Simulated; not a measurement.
# LiAs4: what a guessed cell relaxes into, part 2 of 3

Where does this trial cell of LiAs4 go when cell and atoms are let free?

DFT PBE+D3(BJ), scalar-relativistic, plane waves, PAW. Earlier steps stand in the parts before.

### Step 4. Relaxation on the finer mesh

The end of the coarse run is made exact in the group found at a tolerance of 0.06 Å and reduced to its primitive cell.

input.yaml reads:

```yaml
crystal:
  lattice:
    - [3.4180232715, -3.4228622308, 0.0]
    - [3.4180232715, 3.4228622308, 0.0]
    - [0.0, 0.0, 8.5012746351]
  atoms:
    - { symbol: Li, position: [0.0, 0.0, 0.0] }
    - { symbol: Li, position: [0.5, 0.5, 0.5] }
    - { symbol: As, position: [0.338744916, 0.161255084, 0.75] }
    - { symbol: As, position: [0.8513236617, 0.1486763383, 0.630064935] }
    - { symbol: As, position: [0.3513236617, 0.6486763383, 0.869935065] }
    - { symbol: As, position: [0.838744916, 0.661255084, 0.75] }
    - { symbol: As, position: [0.161255084, 0.338744916, 0.25] }
    - { symbol: As, position: [0.6486763383, 0.3513236617, 0.130064935] }
    - { symbol: As, position: [0.1486763383, 0.8513236617, 0.369935065] }
    - { symbol: As, position: [0.661255084, 0.838744916, 0.25] }
basis:
  ecutwfc: 420
kpoints:
  mp_grid: { grid: [8, 8, 6] }
hamiltonian:
  xc: pbe
  dispersion: d3bj
scf:
  occupations: { method: gaussian, width: 0.1 }
output:
  forces: true
  stress: true
  eigenvalues: true
relax:
  adjacent_minimum: "off"
  f_tol: 0.01
  max_steps: 80
  cell: { stress_tol: 0.05 }
```

The run is started by

```
> dft run input.yaml --threads 1 --pin off --max-ram 2560MiB --backend cpu --events-out ev --progress --plain --runs-dir out
```

What it wrote:

```text
Warning: RAYON_NUM_THREADS=1 ignored (pool sized by the plan → 1); use --threads N
Engine: dft, aarch64-unknown-linux-gnu
Pseudopotentials: kind: paw
Pseudopotential: Li, paw, valence charge 3, recommended cutoff 420 eV (normal), Li.paw
Pseudopotential: As, paw, valence charge 15, recommended cutoff 420 eV (normal), As.paw
Functional definition: PBE
  parameter kappa = 0.804
  parameter beta = 0.06672455060314922
  exchange = pbe_x(kappa = kappa, mu = beta*pi^2/3)
  correlation = pbe_c(beta = beta)
Crystal: 10 atoms, lattice volume = 198.920 Å³
Basis set: ecut = 420 eV, 3881 PW (Γ), exchange–correlation on 72×72×120 points (8 copies of the dense FFT grid, shifted against one another)
Bands: 76, of which v1, the nominal top of the filled ones, is band 63 counted from 1 (62 counted from 0)
Symmetry: 8 space group operations
Space group: Cmce (ITA 64), of the structure as read, at distance tolerance 5.8e-5 Å
k-points: 84 of 384
Non-local potential: Li, projectors of the file, l = 0: 3, l = 1: 2, l = 2: 1
Non-local potential: As, projectors of the file, l = 0: 2, l = 1: 2, l = 2: 3, l = 3: 1
PAW form: soft (Blöchl's): semilocal exchange-correlation on the pseudo side does not see the compensation charge
PAW one-centre angular grid: Li, 110 points (default); XC on 64 Gauss nodes
PAW one-centre angular grid: As, 590 points (default); XC on 64 Gauss nodes
Initial density: superposition of atomic densities (neutral atoms: chi_scale 0, normalization atom), corrected by the library's trained network
Initial wavefunctions: pseudopotential atomic-orbital guess
Functional: x = pbe(κ = 0.804, μ = 0.2195149727645171), c = pbe(β = 0.06672455060314922)
SCF iter   1: F=—  HF=-39261.763717 eV  |F-HF|=—  |Δ(HF+E_count)|=         —  Δρ=2.38e-3  dr2=9.83e-3  ethr=1.77e-3  ⟨swp⟩=5.5  Hψ=22524  notcnv=0  defer=49
preconditioner: auto → Kerker (q_TF=auto, 2.528 Å⁻¹)  [metal: Δε(μ)=0.006 eV  Ē_g=8.962 eV  σ=0.100 eV  W_gap=0.03  n_scr=46 (ndim 8)  ℏωp=17.1 eV  f_vac=0.000  D(μ)=5.01/eV (n_scr^D=36)]
SCF iter   2: F=—  HF=-39261.762654 eV  |F-HF|=—  |Δ(HF+E_count)|=   1.06e-3  Δρ=1.42e-3  dr2=3.69e-3  ethr=7.80e-6  ⟨swp⟩=1.0  Hψ=7392  notcnv=0  defer=71
SCF iter   3: F=—  HF=-39261.763403 eV  |F-HF|=—  |Δ(HF+E_count)|=   7.49e-4  Δρ=2.44e-4  dr2=1.58e-4  ethr=2.93e-6  ⟨swp⟩=2.0  Hψ=11069  notcnv=0  defer=71
SCF iter   4: F=—  HF=-39261.763174 eV  |F-HF|=—  |Δ(HF+E_count)|=   2.29e-4  Δρ=1.47e-4  dr2=6.31e-5  ethr=1.25e-7  ⟨swp⟩=2.0  Hψ=11063  notcnv=0  defer=71
SCF iter   5: F=—  HF=-39261.763204 eV  |F-HF|=—  |Δ(HF+E_count)|=   2.98e-5  Δρ=6.29e-5  dr2=9.60e-6  ethr=5.01e-8  ⟨swp⟩=2.0  Hψ=11068  notcnv=0  defer=71
SCF iter   6: F=—  HF=-39261.763200 eV  |F-HF|=—  |Δ(HF+E_count)|=   3.92e-6  Δρ=2.23e-5  dr2=1.79e-6  ethr=7.62e-9  ⟨swp⟩=2.0  Hψ=11067  notcnv=0  defer=71
SCF iter   7: F=—  HF=-39261.763199 eV  |F-HF|=—  |Δ(HF+E_count)|=   7.84e-7  Δρ=1.17e-5  dr2=4.13e-7  ethr=1.42e-9  ⟨swp⟩=2.0  Hψ=11069  notcnv=0  defer=71
SCF iter   8: F=-39261.763199 eV  HF=-39261.763199 eV  |F-HF|=1.08e-8  |Δ(HF+E_count)|=   1.16e-7  Δρ=3.42e-6  dr2=3.36e-8  ethr=7.94e-11  ⟨swp⟩=8.6  Hψ=28110  notcnv=0
SCF 1 converged in 8 iterations: F = -39261.763199 eV  dr2 = 3.36e-8
relax step   1: F+E_penalty+E_count = -39261.76319947 eV  Δ(F+E_penalty+E_count) = +0.000e0 eV  max|allowed force component| = 8.103e-2 eV/Å  Δτ_max = 0.0000 Å  P = +0.495 GPa  Ω = 198.920 Å³  (8 SCF iters, dr2 threshold 1.00e-7 eV, accepted)
[... from here on, the SCF cycles and remarks between the steps are left out ...]
relax step   2: F+E_penalty+E_count = -39261.79579445 eV  Δ(F+E_penalty+E_count) = -3.259e-2 eV  max|allowed force component| = 8.221e-2 eV/Å  Δτ_max = 0.0396 Å  P = -0.543 GPa  Ω = 201.275 Å³  energy of the carried Pulay correction = -2.917e-4 eV  (6 SCF iters, dr2 threshold 1.00e-6 eV, accepted)
relax step   3: F+E_penalty+E_count = -39261.82234989 eV  Δ(F+E_penalty+E_count) = -2.656e-2 eV  max|allowed force component| = 3.774e-2 eV/Å  Δτ_max = 0.0795 Å  P = -0.483 GPa  Ω = 200.196 Å³  energy of the carried Pulay correction = -1.584e-4 eV  (6 SCF iters, dr2 threshold 1.00e-6 eV, accepted)
relax step   4: F+E_penalty+E_count = -39261.83626958 eV  Δ(F+E_penalty+E_count) = -1.392e-2 eV  max|allowed force component| = 4.584e-2 eV/Å  Δτ_max = 0.0848 Å  P = -0.004 GPa  Ω = 199.644 Å³  energy of the carried Pulay correction = -9.010e-5 eV  (7 SCF iters, dr2 threshold 1.00e-6 eV, accepted)
relax step   5: F+E_penalty+E_count = -39261.84706838 eV  Δ(F+E_penalty+E_count) = -1.080e-2 eV  max|allowed force component| = 4.132e-2 eV/Å  Δτ_max = 0.1105 Å  P = +0.438 GPa  Ω = 199.759 Å³  energy of the carried Pulay correction = -1.043e-4 eV  (9 SCF iters, dr2 threshold 1.31e-7 eV, accepted)
relax step   6: F+E_penalty+E_count = -39261.84211565 eV  Δ(F+E_penalty+E_count) = +4.953e-3 eV  max|allowed force component| = 2.108e-1 eV/Å  Δτ_max = 0.1277 Å  P = +0.626 GPa  Ω = 201.167 Å³  energy of the carried Pulay correction = -2.785e-4 eV  (8 SCF iters, dr2 threshold 8.88e-7 eV, rejected (line search))
relax step   7: F+E_penalty+E_count = -39261.85723506 eV  Δ(F+E_penalty+E_count) = -1.017e-2 eV  max|allowed force component| = 6.122e-2 eV/Å  Δτ_max = 0.0618 Å  P = +0.124 GPa  Ω = 201.606 Å³  energy of the carried Pulay correction = -3.324e-4 eV  (11 SCF iters, accepted)
relax step   8: F+E_penalty+E_count = -39261.86438035 eV  Δ(F+E_penalty+E_count) = -7.145e-3 eV  max|allowed force component| = 4.066e-2 eV/Å  Δτ_max = 0.0960 Å  P = +0.002 GPa  Ω = 203.836 Å³  energy of the carried Pulay correction = -6.051e-4 eV  (8 SCF iters, dr2 threshold 2.34e-7 eV, accepted)
relax step   9: F+E_penalty+E_count = -39261.86777418 eV  Δ(F+E_penalty+E_count) = -3.394e-3 eV  max|allowed force component| = 2.746e-2 eV/Å  Δτ_max = 0.0309 Å  P = -0.000 GPa  Ω = 205.797 Å³  energy of the carried Pulay correction = -8.424e-4 eV  (6 SCF iters, dr2 threshold 1.84e-7 eV, accepted)
relax step  10: F+E_penalty+E_count = -39261.87087264 eV  Δ(F+E_penalty+E_count) = -3.098e-3 eV  max|allowed force component| = 1.474e-2 eV/Å  Δτ_max = 0.0374 Å  P = +0.063 GPa  Ω = 206.660 Å³  energy of the carried Pulay correction = -9.460e-4 eV  (5 SCF iters, dr2 threshold 2.19e-7 eV, accepted)
relax step  11: F+E_penalty+E_count = -39261.87158781 eV  Δ(F+E_penalty+E_count) = -7.152e-4 eV  max|allowed force component| = 1.569e-2 eV/Å  Δτ_max = 0.0370 Å  P = +0.067 GPa  Ω = 207.717 Å³  energy of the carried Pulay correction = -1.072e-3 eV  (6 SCF iters, dr2 threshold 3.70e-8 eV, accepted)
relax step  12: F+E_penalty+E_count = -39261.87192772 eV  Δ(F+E_penalty+E_count) = -3.399e-4 eV  max|allowed force component| = 4.745e-3 eV/Å  Δτ_max = 0.0321 Å  P = -0.064 GPa  Ω = 208.441 Å³  energy of the carried Pulay correction = -1.159e-3 eV  (6 SCF iters, dr2 threshold 9.66e-8 eV, accepted)
relax step  13: F+E_penalty+E_count = -39261.87172978 eV  Δ(F+E_penalty+E_count) = +1.979e-4 eV  max|allowed force component| = 2.202e-2 eV/Å  Δτ_max = 0.0280 Å  P = +0.178 GPa  Ω = 208.347 Å³  energy of the carried Pulay correction = -1.147e-3 eV  (6 SCF iters, dr2 threshold 7.82e-8 eV, rejected (line search))
relax step  14: F+E_penalty+E_count = -39261.87218112 eV  Δ(F+E_penalty+E_count) = -2.534e-4 eV  max|allowed force component| = 1.359e-2 eV/Å  Δτ_max = 0.0037 Å  P = +0.003 GPa  Ω = 208.467 Å³  energy of the carried Pulay correction = -1.162e-3 eV  (8 SCF iters, accepted)
relax step  15: F+E_penalty+E_count = -39261.87223509 eV  Δ(F+E_penalty+E_count) = -5.397e-5 eV  max|allowed force component| = 2.961e-3 eV/Å  Δτ_max = 0.0024 Å  P = -0.005 GPa  Ω = 208.535 Å³  energy of the carried Pulay correction = -1.170e-3 eV  (5 SCF iters, dr2 threshold 1.16e-8 eV, accepted)
relax step  16: F+E_penalty+E_count = -39261.87455269 eV  Δ(F+E_penalty+E_count) = -2.318e-3 eV  max|allowed force component| = 2.924e-3 eV/Å  Δτ_max = 0.0000 Å  P = +0.012 GPa  Ω = 208.535 Å³  stress off target by 2.40e-2 GPa  SCF on the basis re-selected at this cell (its energy is not comparable with the rows above)  (6 SCF iters)
basis re-selected at this cell: Δ(F+E_penalty+E_count) = -2.318e-3 eV, ΔP = +0.017 GPa vs the last step (what re-selecting the basis moved, of the pressure what is left beyond the Pulay correction that the steps carried, after the strain that the cell walked since its last selection, with what the two solves' SCF thresholds leave and, on support functions, any second-order correction that the steps lacked; it is no measure of the basis error at this ecutwfc). The dense FFT grid was sized anew with the basis: this SCF ran on 36×36×54 points, the steps before it on 36×36×60, so part of this shift can come from that change (see relax.cell in the input reference). This SCF's stress stands 2.40e-2 GPa from its target on what of the cell is left free (relax.cell.stress_tol is 5.00e-2 GPa) and its largest allowed force component is 2.92e-3 eV/Å (relax.f_tol is 1.00e-2 eV/Å): within both
SCF converged after 6 iterations
Free energy (F): -39261.874553 eV
Harris-Foulkes:  -39261.874553 eV  (|F-HF|=2.18e-11)
Internal energy: -39261.859382 eV  (E = F + TS)
E sigma→0 (E₀):  -39261.866968 eV
Entropy (-TS):   -0.015170 eV (-1.517 meV/atom)
Fermi energy:    8.795536 eV
--- Per-component energies (eV) ---
  E_band       = -2190.003427
  E_kinetic    = 865.729889
  E_local      = -15331.668660  (includes V_loc(G=0)·N_el)
  E_nonlocal   = -5432.507871
  E_hartree    = 8266.182525
  E_xc         = -656.359214
  E_vxc        = -662.792988  (∫ρ·V_xc dr)
  E_paw        = -14718.468650  (= ΣΔE_a)
  E_vpaw       = 1838.870929  (= ΣTr[D̂ρ^β])
  E_aug_tail   = 0.000088  (compensation charges beyond the density's cutoff)
  E_ewald      = -12251.182215
  E_disp       = -3.585275  (pairwise vdW)
  E_smearing   = -0.015170  (= −TS)
  E_closure    = 0.000000  (closes the sum)
  Σ components = -39261.874553   (vs F -39261.874553, Δ=0.00e0)
--- Forces (eV/Å), atoms counted from 1 ---
  atom   1  Li    -0.00000000     0.00000000     0.00000000
  atom   2  Li     0.00000000     0.00000000     0.00000000
  atom   3  As     0.00000000     0.00151050    -0.00000000
  atom   4  As     0.00000000    -0.00089409     0.00292390
  atom   5  As     0.00000000    -0.00089409    -0.00292390
  atom   6  As     0.00000000     0.00151050     0.00000000
  atom   7  As     0.00000000    -0.00151050    -0.00000000
  atom   8  As     0.00000000     0.00089409     0.00292390
  atom   9  As     0.00000000     0.00089409    -0.00292390
  atom  10  As     0.00000000    -0.00151050     0.00000000
  max |Σ_I F_I| component: 6.94e-18 eV/Å
--- Stress (GPa, compression-positive) ---
        0.023956       0.000000       0.000000
        0.000000       0.020220       0.000000
        0.000000       0.000000      -0.007292
  P = ⅓ Tr σ = 0.0123 GPa (0.123 kbar)
--- Band table (eV; the first three rows and the last of 84) ---
  k-point 0: bands = ["-37.9949", "-37.9949", "-27.3629", "-27.3617", "-27.3457", "-27.3437", "-27.3377", "-27.3375", "-27.3360", "-27.3332", "-27.3228", "-27.3197", "-27.3120", "-27.3084", "-27.3007", "-27.2994", "-27.2990", "-27.2978", "-27.2886", "-27.2876", "-27.2875", "-27.2874", "-26.7576", "-26.7571", "-26.7520", "-26.7520", "-26.7469", "-26.7469", "-26.7451", "-26.7451", "-26.6701", "-26.6701", "-26.6687", "-26.6686", "-26.6622", "-26.6621", "-26.6611", "-26.6609", "-26.6400", "-26.6396", "-26.6354", "-26.6352", "-5.5159", "-4.6454", "-3.1169", "-1.1477", "-1.1117", "-1.1085", "1.1643", "2.8196", "2.8414", "3.2866", "3.4096", "3.5106", "4.3546", "5.1465", "5.9594", "6.0694", "6.2404", "6.5605", "6.9043", "7.7093", "7.9420", "8.4123", "9.4320", "10.9747", "11.0516", "11.3017", "11.7730", "12.2096", "12.4102", "12.5922", "12.6222", "13.6947", "13.9725", "14.5384"]
[... 3 lines left out ...]
--- Relaxed structure (15 steps of the walk, 13 accepted, 1 SCFs on fresh bases) ---
  F+E_penalty+E_count = -39261.87455269 eV   max|allowed force component| = 2.924e-3 eV/Å   (the final SCF, on the basis selected at the relaxed cell)
  cell:  # Å, volume = 208.5355 Å³
    - [3.602685543713599, -3.6077656248532826, 0.0]
    - [3.602685543713599, 3.6077656248532826, 0.0]
    - [0.0, 0.0, 8.022047836347177]
  atoms:
    - { symbol: Li, position: [1.0120261078347773e-18, -1.012026107834777e-18, 4.081090308068603e-20] }
    - { symbol: Li, position: [0.5, 0.5, 0.49999999999999994] }
    - { symbol: As, position: [0.39924572267096764, 0.10075427732903236, 0.7499999999999999] }
    - { symbol: As, position: [0.9322590427572139, 0.067740957242786, 0.6502189348242133] }
    - { symbol: As, position: [0.432259042757214, 0.5677409572427861, 0.8497810651757867] }
    - { symbol: As, position: [0.8992457226709676, 0.6007542773290322, 0.7499999999999999] }
    - { symbol: As, position: [0.10075427732903236, 0.39924572267096764, 0.24999999999999997] }
    - { symbol: As, position: [0.5677409572427861, 0.432259042757214, 0.15021893482421333] }
    - { symbol: As, position: [0.067740957242786, 0.9322590427572139, 0.3497810651757865] }
    - { symbol: As, position: [0.6007542773290322, 0.8992457226709676, 0.24999999999999997] }
```

Wall time 19 min (1 thread of Arm Neoverse V2, shared host); peak memory 1.1 GiB.

Relaxation path:

```
step  E - E(step 1) (eV/cell)  largest force component (eV/Å)  pressure (GPa)  volume (Å³)
   1                   0.0000                          0.0810            0.50       198.92
   2                  -0.0326                          0.0822           -0.54       201.27
   3                  -0.0592                          0.0377           -0.48       200.20
   4                  -0.0731                          0.0458            0.00       199.64
   5                  -0.0839                          0.0413            0.44       199.76
   6                  -0.0789                          0.2108            0.63       201.17
   7                  -0.0940                          0.0612            0.12       201.61
   8                  -0.1012                          0.0407            0.00       203.84
   9                  -0.1046                          0.0275            0.00       205.80
  10                  -0.1077                          0.0147            0.06       206.66
  11                  -0.1084                          0.0157            0.07       207.72
  12                  -0.1087                          0.0047           -0.06       208.44
  13                  -0.1085                          0.0220            0.18       208.35
  14                  -0.1090                          0.0136            0.00       208.47
  15                  -0.1090                          0.0030           -0.01       208.54
  16                  -0.1114                          0.0029            0.01       208.54
```

Step 1 is the start. Step 16 repeats the geometry before it on a plane-wave basis chosen anew for that cell, so its energy need not be comparable with the rows above. Steps 6, 13 were tried and not accepted.

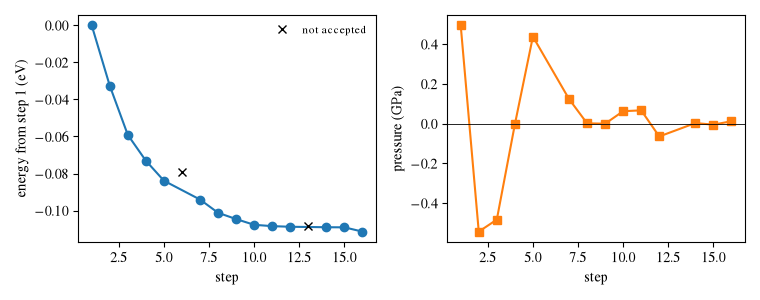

Energy and pressure along the relaxation.

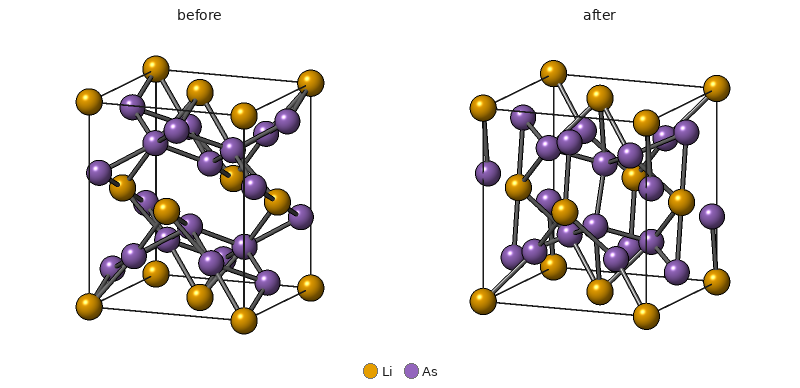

The structure before (left) and after (right) the relaxation, drawn at the same scale.

Lengths and angles in the start's conventional setting:

|  | before | after | change |
| --- | --- | --- | --- |
| a (Å) | 6.836 | 7.205 | +5.4 % |
| b (Å) | 6.846 | 7.216 | +5.4 % |
| c (Å) | 8.501 | 8.022 | -5.6 % |
| volume (Å³/atom) | 19.89 | 20.85 | +4.8 % |
| shortest distance (Å) | 2.569 | 2.517 | -2.0 % |
| space group (0.01 Å) | Cmce | Cmce | same |

Forces and stress were held to the start's 8 operations: a distortion of lower symmetry was not tested.

(Part 2 of 3 ends here.)
